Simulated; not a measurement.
# Single-point calculation of CoSi

System: CoSi (P2₁3, 8 atoms in the cell).
Method: DFT, r2SCAN, plane waves, PAW, no spin polarisation.

The structure derives from an entry of the Crystallography Open Database.

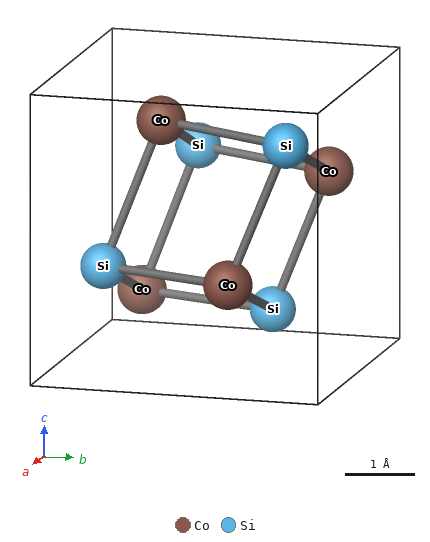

The structure as given in the input (ball-and-stick view of the cell of the calculation, seen slightly off an axis). Near neighbours in the crystal (not all of them lie inside the picture): Co has 7 Si at 2.29 to 2.40 Å; Si has 7 Co at 2.29 to 2.40 Å.

**The input**
```yaml
crystal:
  lattice:
    - [4.3830580025, 0.0, 0.0]
    - [0.0, 4.3830580025, 0.0]
    - [0.0, 0.0, 4.3830580025]
  atoms:
    - { symbol: Co, position: [0.1456862595, 0.1456862595, 0.1456862595] }
    - { symbol: Co, position: [0.3543137405, 0.8543137405, 0.6456862595] }
    - { symbol: Co, position: [0.6456862595, 0.3543137405, 0.8543137405] }
    - { symbol: Co, position: [0.8543137405, 0.6456862595, 0.3543137405] }
    - { symbol: Si, position: [0.8436358454, 0.8436358454, 0.8436358454] }
    - { symbol: Si, position: [0.6563641546, 0.1563641546, 0.3436358454] }
    - { symbol: Si, position: [0.3436358454, 0.6563641546, 0.1563641546] }
    - { symbol: Si, position: [0.1563641546, 0.3436358454, 0.6563641546] }
basis:
  ecutwfc: 500
kpoints:
  mp_grid: { grid: [8, 8, 8] }
hamiltonian:
  xc: r2scan
scf:
  occupations: { method: fermi_dirac, width: 0.01 }
  mixing: { preconditioner: resta }
output:
  forces: true
  eigenvalues: true
  stress: true
```

Machine: 2 threads of Arm Neoverse V2, 24 GiB of memory available, shared host.

Launched with:
```bash
dft run input.yaml --threads 2 --pin off --max-ram 5120MiB --backend cpu --events-out ev --progress --plain --runs-dir out
```

**Log**
```
Engine: dft, aarch64-unknown-linux-gnu
Pseudopotentials: kind: paw
Pseudopotential: Co, paw, valence charge 17, recommended cutoff 500 eV (meta_gga), Co.paw
Pseudopotential: Si, paw, valence charge 4, recommended cutoff 500 eV (meta_gga), Si.paw
Functional definition: r2SCAN
  parameter k0 = 0.174
  parameter k1 = 0.065
  parameter a1 = 4.9479
  exchange = r2scan_x(k0 = k0, k1 = k1, a1 = a1)
  correlation = r2scan_c
Crystal: 8 atoms, lattice volume = 84.204 Å³
Basis set: ecut = 500 eV, 2103 PW (Γ), exchange–correlation on 128×128×128 points (64 copies of the dense FFT grid, shifted against one another)
Bands: 51, of which v1, the nominal top of the filled ones, is band 42 counted from 1 (41 counted from 0)
Symmetry: 12 space group operations
Space group: P213 (ITA 198), of the structure as read, at distance tolerance 4.4e-5 Å
k-points: 45 of 512 (time reversal used)
Non-local potential: Co, projectors of the file, l = 0: 3, l = 1: 2, l = 2: 3, l = 3: 1
Non-local potential: Si, projectors of the file, l = 0: 2, l = 1: 2, l = 2: 2
PAW form: soft (Blöchl's): semilocal exchange-correlation on the pseudo side does not see the compensation charge
PAW frozen core: Co, regenerated for the run's functional (the file was generated under x = pbe(κ = 0.804, μ = 0.2195149727645171), c = pbe(β = 0.06672455060314922))
PAW frozen core: Si, regenerated for the run's functional (the file was generated under x = pbe(κ = 0.804, μ = 0.2195149727645171), c = pbe(β = 0.06672455060314922))
PAW one-centre angular grid: Co, 590 points (default); XC on 160 Gauss nodes
PAW one-centre angular grid: Si, 302 points (default); XC on 160 Gauss nodes
Initial density: superposition of atomic densities (neutral atoms: chi_scale 0, normalization atom), corrected by the library's trained network
Initial wavefunctions: pseudopotential atomic-orbital guess
Functional: x = r2scan, c = r2scan; τ floored in thin density (d = 2e-4 eV/Å³)
SCF iter   1: F=—  HF=-23086.103001 eV  |F-HF|=—  |Δ(HF+E_count)|=         —  Δρ=2.55e-2  dr2=4.08e-1  dr2_τ=2.26e-1  ethr=1.77e-3  ⟨swp⟩=6.7  Hψ=9110  notcnv=0
preconditioner: resta → Resta (q_TF=auto, 2.727 Å⁻¹)  ε∞=16.9, the Penn estimate 16.853790727236124  [insulator: Δε(μ)=0.034 eV  Ē_g=7.329 eV  σ=0.010 eV  W_gap=0.61  ℏωp=29.2 eV]
SCF iter   2: F=—  HF=-23086.346086 eV  |F-HF|=—  |Δ(HF+E_count)|=   2.43e-1  Δρ=1.57e-2  dr2=1.06e-1  dr2_τ=1.45e-3  ethr=4.86e-4  ⟨swp⟩=2.5  Hψ=4125  notcnv=0  defer=138
preconditioner: resta → none: no Penn estimate of ε∞ (the spectrum reads as a metal's), so the residual is mixed unfiltered; type scf.mixing.eps_inf to filter at a value of your own  [metal: Δε(μ)=0.029 eV  Ē_g=7.291 eV  σ=0.010 eV  W_gap=0.45  ℏωp=29.2 eV]
SCF iter   3: F=—  HF=-23086.323768 eV  |F-HF|=—  |Δ(HF+E_count)|=   2.23e-2  Δρ=6.76e-3  dr2=2.81e-2  dr2_τ=3.43e-4  ethr=1.27e-4  ⟨swp⟩=2.9  Hψ=3413  notcnv=0  defer=138
SCF iter   4: F=—  HF=-23086.321643 eV  |F-HF|=—  |Δ(HF+E_count)|=   2.12e-3  Δρ=1.19e-3  dr2=5.38e-4  dr2_τ=8.18e-5  ethr=3.35e-5  ⟨swp⟩=2.0  Hψ=3145  notcnv=0  defer=138
SCF iter   5: F=—  HF=-23086.322413 eV  |F-HF|=—  |Δ(HF+E_count)|=   7.70e-4  Δρ=1.65e-3  dr2=1.58e-3  dr2_τ=3.41e-5  ethr=6.40e-7  ⟨swp⟩=2.0  Hψ=3695  notcnv=0  defer=138
SCF iter   6: F=—  HF=-23086.322343 eV  |F-HF|=—  |Δ(HF+E_count)|=   6.98e-5  Δρ=1.88e-4  dr2=1.61e-5  dr2_τ=6.38e-6  ethr=6.40e-7  ⟨swp⟩=2.0  Hψ=3326  notcnv=0  defer=138
SCF iter   7: F=—  HF=-23086.322296 eV  |F-HF|=—  |Δ(HF+E_count)|=   4.75e-5  Δρ=8.56e-5  dr2=3.05e-6  dr2_τ=1.15e-7  ethr=1.92e-8  ⟨swp⟩=2.0  Hψ=3316  notcnv=0  defer=138
SCF iter   8: F=-23086.322296 eV  HF=-23086.322296 eV  |F-HF|=5.14e-8  |Δ(HF+E_count)|=   7.72e-7  Δρ=1.40e-5  dr2=8.29e-8  dr2_τ=1.03e-8  ethr=1.19e-10  ⟨swp⟩=8.6  Hψ=11472  notcnv=0
SCF 1 converged in 8 iterations: F = -23086.322296 eV  dr2 = 8.29e-8
  greatest PAW one-centre occupation: 1.002 electrons in one spin orbital (limit 2), on the Co atom at site 0 (counted from 0), in its partial waves of l = 1
```

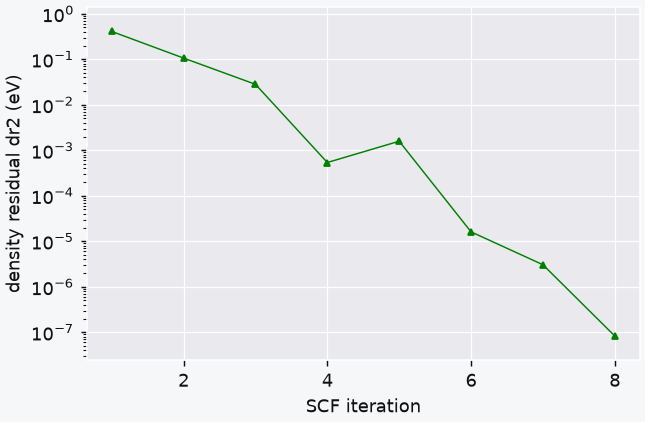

Convergence of the self-consistent field: density residual dr2 against the SCF iteration. The residual comes down, with one marked jump up, by a factor of about 3, at step 5.

```
SCF converged after 8 iterations
Free energy (F): -23086.322296 eV
Harris-Foulkes:  -23086.322296 eV  (|F-HF|=5.14e-8)
Internal energy: -23086.321769 eV  (E = F + TS)
E sigma→0 (E₀):  -23086.322033 eV
Entropy (-TS):   -0.000527 eV (-0.066 meV/atom)
Fermi energy:    17.250165 eV
--- Per-component energies (eV) ---
  E_band       = -994.011219
  E_kinetic    = 2021.370771
  E_local      = -14061.897083  (includes V_loc(G=0)·N_el)
  E_nonlocal   = 1928.701936
  E_hartree    = 6126.559948
  E_xc         = -851.411493
  E_vxc        = -1143.697118  (∫ρ·V_xc dr)
  E_paw        = -8183.462850  (= ΣΔE_a)
  E_vpaw       = -2060.996335  (= ΣTr[D̂ρ^β])
  E_aug_tail   = 0.000160  (compensation charges beyond the density's cutoff)
  E_vtau       = 69.389078  (kinetic-family band-sum trace: ∫τ·v_τ [+ j·A + Jᵃ·Aᵃ] dr)
  E_ewald      = -10064.696602
  E_core_change = -1.486557  (= ΣΔE_core)
  E_smearing   = -0.000527  (= −TS)
  E_closure    = 0.000000  (closes the sum)
  Σ components = -23086.322296   (vs F -23086.322296, Δ=0.00e0)
--- Forces (eV/Å), atoms counted from 1 ---
  atom   1  Co     0.00016171     0.00016171     0.00016171
  atom   2  Co    -0.00016171    -0.00016171     0.00016171
  atom   3  Co     0.00016171    -0.00016171    -0.00016171
  atom   4  Co    -0.00016171     0.00016171    -0.00016171
  atom   5  Si    -0.00089641    -0.00089641    -0.00089641
  atom   6  Si     0.00089641     0.00089641    -0.00089641
  atom   7  Si    -0.00089641     0.00089641     0.00089641
  atom   8  Si     0.00089641    -0.00089641     0.00089641
  max |Σ_I F_I| component: 7.95e-17 eV/Å
--- Stress (GPa, compression-positive) ---
       -0.024970      -0.000000       0.000000
       -0.000000      -0.024970       0.000000
        0.000000       0.000000      -0.024970
  P = ⅓ Tr σ = -0.0250 GPa (-0.250 kbar)
--- Band table (eV; the first three rows and the last of 45) ---
  k-point 0: bands = ["-81.1179", "-81.1045", "-81.1045", "-81.1045", "-43.0502", "-43.0502", "-43.0502", "-43.0006", "-42.9869", "-42.9869", "-42.9869", "-42.9443", "-42.9443", "-42.9259", "-42.9259", "-42.9259", "2.5071", "8.4661", "8.4661", "8.4661", "11.2366", "11.2366", "11.2366", "13.1336", "13.1336", "13.1336", "13.8631", "13.8820", "13.8820", "14.3096", "14.3096", "14.3096", "14.7099", "14.7099", "14.7099", "16.2202", "16.2202", "16.2202", "16.3695", "16.3695", "17.2496", "17.2496", "17.2496", "20.1147", "20.1147", "20.1147", "20.3969", "20.3969", "21.0923", "21.0923", "21.0923"]
  k-point 1: bands = ["-81.1175", "-81.1061", "-81.1044", "-81.1035", "-43.0548", "-43.0509", "-43.0440", "-43.0021", "-42.9939", "-42.9886", "-42.9781", "-42.9439", "-42.9425", "-42.9276", "-42.9272", "-42.9251", "2.6333", "7.6068", "8.5465", "9.0836", "10.7694", "11.3106", "11.8703", "12.4930", "12.8615", "13.7199", "13.7364", "13.9106", "14.0894", "14.2592", "14.3064", "14.3213", "14.6254", "14.6898", "14.9359", "16.0852", "16.1017", "16.3404", "16.3749", "16.4035", "17.0430", "17.2012", "17.5665", "19.5703", "19.6706", "19.9174", "20.0817", "20.7409", "21.3071", "21.3340", "21.6301"]
  k-point 2: bands = ["-81.1164", "-81.1080", "-81.1041", "-81.1030", "-43.0574", "-43.0527", "-43.0365", "-43.0063", "-42.9984", "-42.9923", "-42.9682", "-42.9429", "-42.9384", "-42.9306", "-42.9297", "-42.9253", "3.0081", "6.5406", "8.7818", "9.5927", "10.5522", "11.4737", "11.8104", "12.3837", "12.5984", "13.3711", "13.9816", "13.9905", "14.2238", "14.3279", "14.3551", "14.3992", "14.5937", "14.7561", "15.0890", "15.8026", "16.0454", "16.2597", "16.3955", "16.5216", "16.8906", "17.0635", "18.0309", "19.1128", "19.1873", "19.3991", "19.9405", "21.1097", "21.5556", "21.6346", "22.3355"]
  k-point 44: bands = ["-81.1078", "-81.1078", "-81.1078", "-81.1078", "-43.0439", "-43.0439", "-43.0439", "-43.0439", "-42.9761", "-42.9761", "-42.9761", "-42.9761", "-42.9252", "-42.9252", "-42.9252", "-42.9252", "7.1194", "7.1194", "7.1194", "7.1194", "9.6814", "9.6814", "9.6814", "9.6814", "13.9410", "13.9410", "13.9410", "13.9410", "14.1627", "14.1627", "14.1627", "14.1627", "15.7800", "15.7800", "15.7800", "15.7800", "15.8995", "15.8995", "15.8995", "15.8995", "17.0396", "17.0396", "17.0396", "17.0396", "23.3088", "23.3088", "23.3088", "23.3088", "23.5102", "23.5102", "23.5102"]
```

**Summary**

| quantity | value |
| --- | --- |
| outcome | converged |
| space group (tolerance 0.01 Å) | P2₁3 (198) |
| electrons treated | 84 |
| free energy | −23086.3223 eV |
| Fermi energy | 17.250 eV |
| gap on the k-point mesh | none (metallic) |
| pressure | −0.02 GPa |
| largest force (length of the vector) | 0.002 eV/Å |
| wall time | 22 s (CPU time 44 s) |
| peak memory | 0.54 GiB |

**Notes**

Settings chosen away from the usual ones: scf.mixing.preconditioner set to resta; scf.occupations.method set to fermi_dirac (from gaussian); scf.occupations.width set to 0.01 (from 0.1). The run has no spin polarisation, so a magnetic state may lie lower.
